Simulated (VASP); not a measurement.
# The band structure of WS₂

Tungstenite (WS₂) in the hexagonal space group P6₃/mmc, a = 3.149 Å and c = 12.115 Å. These bands were calculated in VASP with the TB-mBJ functional (7 × 7 × 2 k-points). Zero is the top of the valence band.

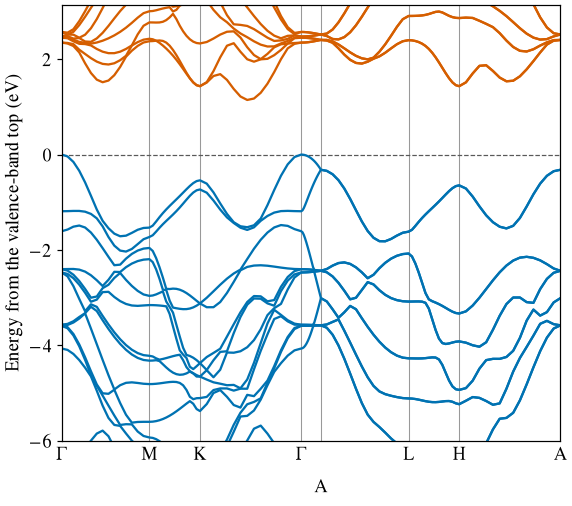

**Where on the path is the highest filled state?** At Γ.

**Where does the lowest empty state lie?** Between K and Γ (about 47 % of the way from K).

**Is the gap on this path direct, and how large is it?** Indirect, 1.15 eV; the smallest vertical gap is 1.97 eV.

Spin–orbit coupling is left out; with W in the crystal it would split and shift some of these bands, gaps included.

Cost of the run (VASP, SCF and bands, TB-mBJ, WS2, 6 atoms, k-mesh 7×7×2, cutoff 400 eV): 74 s of wall time on 4 MPI ranks of Intel Xeon 6975P-C (Granite Rapids), shared host.
